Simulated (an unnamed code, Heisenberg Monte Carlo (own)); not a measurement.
## From J_ij to an ordering temperature, by hand: EuTiO3

Task: from a short table of exchange couplings for EuTiO3, derive the molecular field and what follows from it.

Method: PBE with U = 6 eV on Eu f and U = 3 eV on Ti d; plane-wave spin-polarised DFT, collinear, default PAW files, exchange couplings from one run's states, in the unnamed code.

## 1. The starting structure

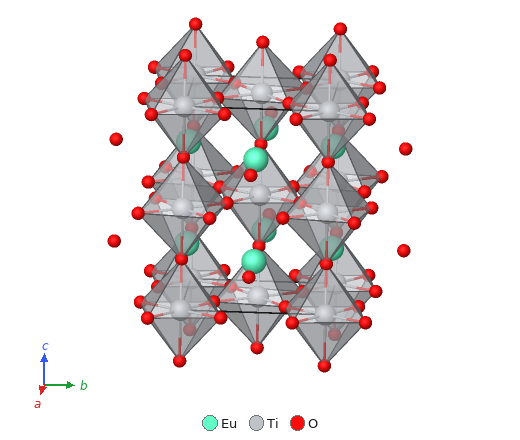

Start, viewed slightly off an axis; europium green, titanium light grey, oxygen red. This picture shows the conventional cell, with its axes. Some periodic images of atoms are drawn too.

## 2. Given

Contents of input.yaml:

```yaml
crystal:
  lattice:
    - [-2.7405479352, 2.7405479352, 3.938183685]
    - [2.7405479352, -2.7405479352, 3.938183685]
    - [2.7405479352, 2.7405479352, -3.938183685]
  atoms:
    - { symbol: Eu, position: [0.75, 0.25, 0.5], spin: 6.7 }
    - { symbol: Eu, position: [0.25, 0.75, 0.5], spin: 6.7 }
    - { symbol: Ti, position: [0.0, 0.0, 0.0] }
    - { symbol: Ti, position: [0.5, 0.5, 0.0] }
    - { symbol: O, position: [0.75, 0.75, 0.0] }
    - { symbol: O, position: [0.25, 0.25, 0.0] }
    - { symbol: O, position: [0.20793427, 0.70793427, 0.91586854] }
    - { symbol: O, position: [0.79206573, 0.29206573, 0.08413146] }
    - { symbol: O, position: [0.70793427, 0.79206573, 0.5] }
    - { symbol: O, position: [0.29206573, 0.20793427, 0.5] }
magnetization:
  spin_polarized: true
kpoints:
  mp_grid: { grid: [8, 8, 8] }
  band_path:
    path:
      - [0.0, 0.0, 0.0]
      - [0.0, 0.0, 0.5]
      - [0.25, 0.25, 0.25]
      - [0.0, 0.5, 0.0]
      - [0.0, 0.0, 0.0]
      - [0.5, 0.5, -0.5]
      - [0.3710661905, 0.6289338095, -0.3710661905]
    npoints: 11
hamiltonian:
  xc: pbe
  hubbard:
    sites:
      - { species: Eu, l: f, u_eff: 6.0, starting_ns: occupation_matrices }
      - { species: Ti, l: d, u_eff: 3.0, starting_ns: occupation_matrices }
scf:
  occupations: { method: fermi_dirac, width: 0.05 }
  lower_state_search: "off"
output:
  write_bands: true
  eigenstates:
    nscf_kmesh: { grid: [8, 8, 8] }
    top_band: c141
    exchange_couplings: { magnetic: [{ species: Eu }] }
checkpoint:
  read: ground.run
```

Started as:

```sh
> dft run input.yaml --threads 4 --pin off --max-ram 15360MiB --backend cpu --events-out ev --progress --plain --runs-dir out
```

Numbers of over 12 decimals in the logs are rounded to 6 here.

The log of the run:

```text
[...]
k-point 1 ↑: bands = [... 43 lower, 12.8232, 12.8627, 12.9030, 12.9133, 12.9231, 12.9783, 13.0408, 13.0815, ... 14 higher]
  k-point 2 ↑: bands = [... 43 lower, 12.7541, 12.7766, 12.8458, 12.8588, 12.8714, 12.9566, 12.9630, 12.9997, ... 14 higher]
  k-point 58 ↓: bands = [... 43 lower, 15.4967, 15.8133, 15.8133, 16.4362, 16.7063, 18.0136, 18.7821, 19.0008, ... 14 higher]
Occupation matrices written to <dir>
[key lines of the parts left out:]
SCF converged after 12 iterations
Magnetization: 14.0000 μB (54.0000 up, 40.0000 down)
Free energy (F): -25947.382196 eV
Fermi energy:    13.639063 eV
```

Wall time 22 min (4 threads of Arm Neoverse V2, shared host); peak memory 4.7 GiB.

This run about the ferromagnetic state, at constrained moments, gave the couplings below. The convention is E = −Σ J_ij e_i·e_j over ordered pairs of unit vectors, so every pair counts twice and J > 0 favours parallel moments. The Eu atoms that carry the moments see the same couplings, so one of them stands for all; s is +1 for neighbours whose moment is parallel in this state and −1 for opposed ones.

| distance (Å) | neighbours z | s | J (meV) |
| --- | --- | --- | --- |
| 3.88 | 4 | +1 | 0.263 |
| 3.94 | 2 | +1 | 0.0312 |
| 5.48 | 4 | +1 | 0.11 |
| 5.53 | 8 | +1 | 0.122 |
| 6.75 | 8 | +1 | 0.0024 |

Shells beyond 6.75 Å are left out: from this cut on the running sum stays, over the next shells, within 2.5 % of the sum out to 11.7 Å, so closeness to the program's value is partly built in; the exercise shows the formula.

## 3. The molecular field

In mean field each spin sees h = 2 J₀ m along its own direction, with J₀ = Σ z s J (the 2 comes from counting each pair twice). For classical unit spins m = coth x − 1/x with x = h/k_BT, which is x/3 for small x, so order sets in at k_BT = 2 J₀/3.

| distance (Å) | z × s × J | term (meV) | running J₀ (meV) | 2 J₀/3k_B (K) |
| --- | --- | --- | --- | --- |
| 3.88 | 4 × (+1) × (0.263) | 1.05 | 1.05 | 8.14 |
| 3.94 | 2 × (+1) × (0.0312) | 0.0624 | 1.11 | 8.62 |
| 5.48 | 4 × (+1) × (0.11) | 0.44 | 1.55 | 12.0 |
| 5.53 | 8 × (+1) × (0.122) | 0.976 | 2.53 | 19.6 |
| 6.75 | 8 × (+1) × (0.0024) | 0.0192 | 2.55 | 19.7 |

With k_B = 0.08617 meV/K: T = 2 × 2.550 / (3 × 0.08617) = 19.7 K. The program, summing all shells, gives 20.2 K.

## 4. Results

| Item | Value |
| --- | --- |
| J₀ from the table | 2.55 meV |
| mean-field temperature by hand | 19.7 K |
| mean-field temperature of the program | 20.2 K |

In words: The table gives J₀ = 2.55 meV and a mean-field temperature of 19.7 K, 2.4 % from the program's value. Summed by distance, the neighbours at 3.88 Å support the order most, with 1.05 meV. Fluctuations lower the estimate: 16.2 K by Tyablikov, 15.6 K by Monte Carlo (own code), smoothed heat-capacity peak and 17.0 K by its susceptibility peak, against 20.2 K in mean field. The measured 5.7 K (Neel temperature; “Structural and magnetic phase transitions in EuTi1-xNbxO3” (2015, arxiv:1505.05528)) is not set against the computed temperatures: the state computed is of another kind than the measured one, or its couplings lead away from it.

What this leaves open: This exercise is set only for crystals whose listed pairs give the program's mean-field value within 4 %, so that agreement is no test of the method. Temperatures are for classical spins of fixed length. Couplings of f moments are uncertain: rigid ones can be several times the constrained ones, and both can miss. The cell is a computed entry of a database, at its computed volume; whether it is the phase that this substance takes at low temperature was not checked, so the results belong to this structure alone. The program's own search for lower states was off in the run that this rests on. The 4f shell is half filled, so it carries no orbital moment to first order.

[Logs and program files are shortened in this print: banners, set-up blocks, solver, clock and traceback lines can be left out without a mark of their own.]

[Logs are printed without paths, hosts, clocks, repeated set-up lines and the standing remarks that a program may print on its own settings, such as how far it seeks lower states.]

[Hosts, paths, dates, database ids (printed as entryN), source tags and the programs' standing remarks are cut or masked in the printed files.]

[Where a cell is said to come from a database of computed structures, the database is the Materials Project.]
